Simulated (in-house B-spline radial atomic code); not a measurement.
**Po⁴²⁺: excited configurations**

Aim: the energies of several excited configurations of Po⁴²⁺ above a reference configuration, each from its own self-consistent run.

Method: Dirac-Hartree-Fock, average of configuration, Fermi nucleus, basis-set limit. Code: in-house B-spline radial atomic code version 1.

## 1. What is computed

| Quantity | Value |
| --- | --- |
| element | polonium (Z = 84) |
| charge | +42 |
| electrons | 42 |
| configuration | [Kr] 4d6 |
| Hamiltonian | Dirac-Coulomb |
| nucleus | Fermi, rms radius 5.563 fm |

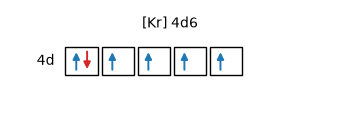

Outer shells as boxes.

The boxes draw the filling by Hund's rule, which heavy ions in jj coupling don't follow; these runs average over all states of the configuration.

Settings of the run:

```ini
Z = 84
electrons = 42.0
configuration = [Kr] 4d6
hamiltonian = dirac
method = hf
spin_polarised = False
nucleus = fermi
rms_radius = 5.5628
mass_number = 209
atomic_mass = 208.982430361
speed_of_light = 137.035999084
```

From the earlier run of the reference: total energy -21111.182839 hartree. Levels, eight at most:

```tsv
orbital	occupation	energy (eV)	<r> (bohr)
3p3/2	4	-5215.75	0.1729
3d3/2	4	-4724.76	0.1501
3d5/2	6	-4605.07	0.1549
4s1/2	2	-2683.45	0.3425
4p1/2	2	-2542.42	0.3393
4p3/2	4	-2366.61	0.3634
4d3/2	2.4	-2153.29	0.3525
4d5/2	3.6	-2117.27	0.3595
```

## 2. Configuration [Ar] 3d9 4s2 4p6 4d6 4f1

Settings: those of step 1 with these lines changed.

```diff
@@ -2,3 +2,3 @@
 electrons = 42.0
-configuration = [Kr] 4d6
+configuration = [Ar] 3d9 4s2 4p6 4d6 4f1
 hamiltonian = dirac
```

The program writes no log. Results of the run, from its result record (rounded, main fields):

```text
{
  "status": "converged",
  "scf [iteration, energy, orbital gradient]": [
    [1, -20881.4782203, 9.57],
    [2, -21005.5999305, 1.36],
    [3, -21009.0024863, 0.556],
    [4, -21009.5828995, 0.228],
    [5, -21009.6983624, 0.0405],
    [6, -21009.7020261, 0.000416],
    [7, -21009.7020265, 1.29e-05],
    [8, -21009.7020265, 1.82e-07]
  ],
  "energy [hartree]": {"total": -21009.7020265, "kinetic": 24852.1891302, "nuclear": -50251.8602408, "coulomb": 4700.01048603, "exact_exchange": -310.041401931},
  "breit [hartree]": {"gaunt": 29.4699, "retardation": -3.089216, "frequency_dependence": -0.6411676},
  "qed [hartree]": {"self_energy": 23.15378, "uehling": -5.069916, "wichmann_kroll": 0.2410753},
  "total_with_corrections [hartree]": -20965.6035476,
  "orbitals [hartree, bohr; first row names the columns]": [
    ["name", "occ", "eps", "<r>"],
    ["1s1/2", 2.0, -3518.5392, 0.015539],
    ["2s1/2", 2.0, -701.02909, 0.064596],
    ["2p1/2", 2.0, -675.67467, 0.052943],
    ["2p3/2", 4.0, -585.19731, 0.062042],
    ["3s1/2", 2.0, -225.6203, 0.16587],
    ["3p1/2", 2.0, -214.39378, 0.15656],
    ["3p3/2", 4.0, -193.22212, 0.1722],
    ["3d3/2", 3.6, -175.67972, 0.14917],
    ["3d5/2", 5.4, -171.2276, 0.15388],
    ["4s1/2", 2.0, -99.137973, 0.34104],
    ["4p1/2", 2.0, -93.983662, 0.33758],
    ["4p3/2", 4.0, -87.449552, 0.36163],
    ["4d3/2", 2.4, -79.674038, 0.35048],
    ["4d5/2", 3.6, -78.330119, 0.35745],
    ["4f5/2", 0.42857, -69.436488, 0.32615],
    ["4f7/2", 0.57143, -69.05345, 0.3291]
  ],
  "sum_r [bohr^k]": {"-1": 598.3075, "1": 8.475468, "2": 2.63328},
  "energy_minus_base [hartree]": 101.480812,
  "energy_minus_base_with_corrections [hartree]": 101.303415
}
```

Run time: 0.78 s. Hardware: 1 thread, shared host.

energy_minus_base is the energy less that of the reference run.

## 3. Run with [Ar] 3d10 4s2 4p5 4d6 5g1

Settings: those of step 2 with these lines changed.

```diff
@@ -2,3 +2,3 @@
 electrons = 42.0
-configuration = [Ar] 3d9 4s2 4p6 4d6 4f1
+configuration = [Ar] 3d10 4s2 4p5 4d6 5g1
 hamiltonian = dirac
```

Result record:

```text
{
  "status": "converged",
  "scf [iteration, energy, orbital gradient]": [
    [1, -20935.1827604, 11.1],
    [2, -21056.3537333, 1.51],
    [3, -21059.6646036, 0.621],
    [4, -21060.228678, 0.255],
    [5, -21060.3402309, 0.0454],
    [6, -21060.3438834, 0.000615],
    [7, -21060.3438839, 9.35e-06],
    [8, -21060.3438839, 1.62e-07]
  ],
  "energy [hartree]": {"total": -21060.3438839, "kinetic": 24894.1390135, "nuclear": -50371.9726798, "coulomb": 4730.90567965, "exact_exchange": -313.415897239},
  "breit [hartree]": {"gaunt": 29.54265, "retardation": -3.09166, "frequency_dependence": -0.636316},
  "qed [hartree]": {"self_energy": 23.13456, "uehling": -5.067366, "wichmann_kroll": 0.24094},
  "total_with_corrections [hartree]": -21016.1870007,
  "orbitals [hartree, bohr; first row names the columns]": [
    ["name", "occ", "eps", "<r>"],
    ["1s1/2", 2.0, -3516.9579, 0.015539],
    ["2s1/2", 2.0, -699.36347, 0.064619],
    ["2p1/2", 2.0, -673.98098, 0.052966],
    ["2p3/2", 4.0, -583.53798, 0.062082],
    ["3s1/2", 2.0, -225.04713, 0.16627],
    ["3p1/2", 2.0, -213.76057, 0.15716],
    ["3p3/2", 4.0, -192.72376, 0.1729],
    ["3d3/2", 4.0, -174.76882, 0.14994],
    ["3d5/2", 6.0, -170.35796, 0.15469],
    ["4s1/2", 2.0, -99.061653, 0.34156],
    ["4p1/2", 1.6667, -94.060763, 0.338],
    ["4p3/2", 3.3333, -87.560488, 0.3619],
    ["4d3/2", 2.4, -79.69414, 0.35106],
    ["4d5/2", 3.6, -78.36005, 0.35793],
    ["5g7/2", 0.44444, -38.267493, 0.59678],
    ["5g9/2", 0.55556, -38.222109, 0.59823]
  ],
  "sum_r [bohr^k]": {"-1": 599.7374, "1": 8.562396, "2": 2.799965},
  "energy_minus_base [hartree]": 50.8389548,
  "energy_minus_base_with_corrections [hartree]": 50.719962
}
```

Run time: 0.97 s. Hardware: 1 thread, shared host.

## 4. Run with [Kr] 4d5 7g1

Settings: those of step 3 with these lines changed.

```diff
@@ -2,3 +2,3 @@
 electrons = 42.0
-configuration = [Ar] 3d10 4s2 4p5 4d6 5g1
+configuration = [Kr] 4d5 7g1
 hamiltonian = dirac
```

Result record:

```text
{
  "status": "converged",
  "scf [iteration, energy, orbital gradient]": [
    [1, -20926.2225338, 9.55],
    [2, -21048.5526321, 1.51],
    [3, -21051.6775861, 0.621],
    [4, -21052.2189032, 0.256],
    [5, -21052.3282786, 0.0448],
    [6, -21052.3316095, 0.000419],
    [7, -21052.3316098, 1.15e-05],
    [8, -21052.3316098, 1.43e-07]
  ],
  "energy [hartree]": {"total": -21052.3316098, "kinetic": 24894.3235405, "nuclear": -50328.0163809, "coulomb": 4696.32873166, "exact_exchange": -314.967501079},
  "breit [hartree]": {"gaunt": 29.61677, "retardation": -3.101768, "frequency_dependence": -0.6413081},
  "qed [hartree]": {"self_energy": 23.14774, "uehling": -5.068431, "wichmann_kroll": 0.2410048},
  "total_with_corrections [hartree]": -21008.1035607,
  "orbitals [hartree, bohr; first row names the columns]": [
    ["name", "occ", "eps", "<r>"],
    ["1s1/2", 2.0, -3517.5874, 0.015539],
    ["2s1/2", 2.0, -700.23959, 0.064623],
    ["2p1/2", 2.0, -674.83331, 0.052967],
    ["2p3/2", 4.0, -584.41461, 0.062081],
    ["3s1/2", 2.0, -225.96593, 0.16625],
    ["3p1/2", 2.0, -214.69561, 0.15699],
    ["3p3/2", 4.0, -193.65392, 0.17267],
    ["3d3/2", 4.0, -175.66538, 0.14994],
    ["3d5/2", 6.0, -171.2538, 0.15468],
    ["4s1/2", 2.0, -100.07757, 0.34127],
    ["4p1/2", 2.0, -94.875257, 0.33789],
    ["4p3/2", 4.0, -88.352152, 0.36177],
    ["4d3/2", 2.0, -80.626866, 0.35051],
    ["4d5/2", 3.0, -79.287222, 0.35737],
    ["7g7/2", 0.44444, -19.449984, 1.4192],
    ["7g9/2", 0.55556, -19.429327, 1.4212]
  ],
  "sum_r [bohr^k]": {"-1": 599.2141, "1": 9.378424, "2": 4.689246},
  "energy_minus_base [hartree]": 58.8512289,
  "energy_minus_base_with_corrections [hartree]": 58.803402
}
```

Wall time 0.78 s (1 thread, shared host).

## 5. Run with [Ar] 3d9 4s2 4p6 4d6 5s1

Settings: those of step 4 with these lines changed.

```diff
@@ -2,3 +2,3 @@
 electrons = 42.0
-configuration = [Kr] 4d5 7g1
+configuration = [Ar] 3d9 4s2 4p6 4d6 5s1
 hamiltonian = dirac
```

Result record:

```text
{
  "status": "converged",
  "scf [iteration, energy, orbital gradient]": [
    [1, -20869.094307, 9.57],
    [2, -20991.5530081, 1.33],
    [3, -20994.6246083, 0.551],
    [4, -20995.1569928, 0.228],
    [5, -20995.2653209, 0.039],
    [6, -20995.2684858, 0.000397],
    [7, -20995.2684861, 1.05e-05],
    [8, -20995.2684861, 1.72e-07]
  ],
  "energy [hartree]": {"total": -20995.2684861, "kinetic": 24848.1583323, "nuclear": -50193.5112513, "coulomb": 4659.15467731, "exact_exchange": -309.070244474},
  "breit [hartree]": {"gaunt": 29.50607, "retardation": -3.092066, "frequency_dependence": -0.6409543},
  "qed [hartree]": {"self_energy": 23.19894, "uehling": -5.079367, "wichmann_kroll": 0.2415062},
  "total_with_corrections [hartree]": -20951.1002762,
  "orbitals [hartree, bohr; first row names the columns]": [
    ["name", "occ", "eps", "<r>"],
    ["1s1/2", 2.0, -3519.4408, 0.015539],
    ["2s1/2", 2.0, -702.12815, 0.0646],
    ["2p1/2", 2.0, -676.72076, 0.052949],
    ["2p3/2", 4.0, -586.27124, 0.06205],
    ["3s1/2", 2.0, -226.79663, 0.16578],
    ["3p1/2", 2.0, -215.54419, 0.1565],
    ["3p3/2", 4.0, -194.35567, 0.17209],
    ["3d3/2", 3.6, -176.81389, 0.14908],
    ["3d5/2", 5.4, -172.36063, 0.15377],
    ["4s1/2", 2.0, -99.945132, 0.33984],
    ["4p1/2", 2.0, -94.750978, 0.33638],
    ["4p3/2", 4.0, -88.157233, 0.36031],
    ["4d3/2", 2.4, -80.379895, 0.34885],
    ["4d5/2", 3.6, -79.021241, 0.35577],
    ["5s1/2", 1.0, -54.728645, 0.5962]
  ],
  "sum_r [bohr^k]": {"-1": 597.613, "1": 8.722258, "2": 2.891819},
  "energy_minus_base [hartree]": 115.914353,
  "energy_minus_base_with_corrections [hartree]": 115.806686
}
```

It took 0.57 s on 1 thread, shared host.

## 6. Run with [Ar] 3d10 4s2 4p5 4d6 4f1

Settings: those of step 5 with these lines changed.

```diff
@@ -2,3 +2,3 @@
 electrons = 42.0
-configuration = [Ar] 3d9 4s2 4p6 4d6 5s1
+configuration = [Ar] 3d10 4s2 4p5 4d6 4f1
 hamiltonian = dirac
```

Result record:

```text
{
  "status": "converged",
  "scf [iteration, energy, orbital gradient]": [
    [1, -20964.5764049, 11.0],
    [2, -21086.1989612, 1.54],
    [3, -21089.8986878, 0.624],
    [4, -21090.5172437, 0.253],
    [5, -21090.6361293, 0.0475],
    [6, -21090.6404343, 0.000681],
    [7, -21090.640435, 1.07e-05],
    [8, -21090.640435, 1.22e-07]
  ],
  "energy [hartree]": {"total": -21090.640435, "kinetic": 24923.320467, "nuclear": -50475.6600843, "coulomb": 4776.53037717, "exact_exchange": -314.831194872},
  "breit [hartree]": {"gaunt": 29.55757, "retardation": -3.095855, "frequency_dependence": -0.6358855},
  "qed [hartree]": {"self_energy": 23.13058, "uehling": -5.066743, "wichmann_kroll": 0.2409105},
  "total_with_corrections [hartree]": -21046.4758809,
  "orbitals [hartree, bohr; first row names the columns]": [
    ["name", "occ", "eps", "<r>"],
    ["1s1/2", 2.0, -3515.7034, 0.015539],
    ["2s1/2", 2.0, -698.05623, 0.064618],
    ["2p1/2", 2.0, -672.68466, 0.052964],
    ["2p3/2", 4.0, -582.23309, 0.06208],
    ["3s1/2", 2.0, -223.80623, 0.16638],
    ["3p1/2", 2.0, -212.51219, 0.15727],
    ["3p3/2", 4.0, -191.50852, 0.17307],
    ["3d3/2", 4.0, -173.52375, 0.1501],
    ["3d5/2", 6.0, -169.11943, 0.15487],
    ["4s1/2", 2.0, -98.322829, 0.34275],
    ["4p1/2", 1.6667, -93.319104, 0.33931],
    ["4p3/2", 3.3333, -86.882266, 0.36341],
    ["4d3/2", 2.4, -79.000634, 0.35285],
    ["4d5/2", 3.6, -77.682705, 0.35978],
    ["4f5/2", 0.42857, -68.800691, 0.3295],
    ["4f7/2", 0.57143, -68.438262, 0.3324]
  ],
  "sum_r [bohr^k]": {"-1": 600.9718, "1": 8.319328, "2": 2.548679},
  "energy_minus_base [hartree]": 20.5424038,
  "energy_minus_base_with_corrections [hartree]": 20.4310818
}
```

Wall time 0.69 s (1 thread, shared host).

## 7. All configurations in order

| net move | configuration | energy above the reference (eV) | with Breit, QED, recoil (eV) | largest <r> (bohr) |
| --- | --- | --- | --- | --- |
| 4p → 4f | [Ar] 3d10 4s2 4p5 4d6 4f1 | 558.99 | 555.96 | 0.363 |
| 4p → 5g | [Ar] 3d10 4s2 4p5 4d6 5g1 | 1383.40 | 1380.16 | 0.598 |
| 4d → 7g | [Kr] 4d5 7g1 | 1601.42 | 1600.12 | 1.42 |
| 3d → 4f | [Ar] 3d9 4s2 4p6 4d6 4f1 | 2761.43 | 2756.61 | 0.362 |
| 3d → 5s | [Ar] 3d9 4s2 4p6 4d6 5s1 | 3154.19 | 3151.26 | 0.596 |

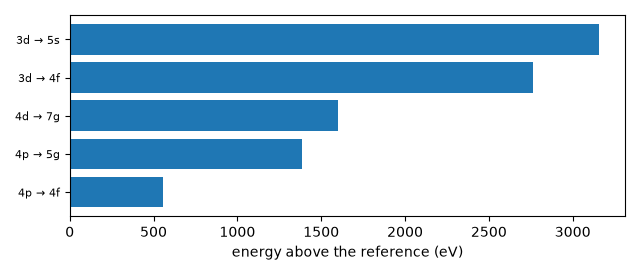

The configurations in order of energy, labelled by the net move of electrons.

Quantum defects of the promoted electron, δ = n − ζ/√(−2ε) with ζ = 43 and ε its orbital energy in hartree:

| promotion | δ |
| --- | --- |
| 4p → 5g | 0.083 |
| 4d → 7g | 0.104 |
| 3d → 5s | 0.890 |

The energies run from 558.99 eV (4p → 4f) to 3154.19 eV (3d → 5s). Koopmans' estimate of the ionisation threshold is 2117.27 eV; 2 configurations exceed it by over 2 % and could autoionise. Of those tabulated, the defect is largest for 5s (0.89) and least for 5g (0.08). Two partly filled shells share a symmetry and can mix in the average, which may lower the energy, for: 3d → 4f; 3d → 5s. These are averages over configurations, without correlation, not spectroscopic levels.
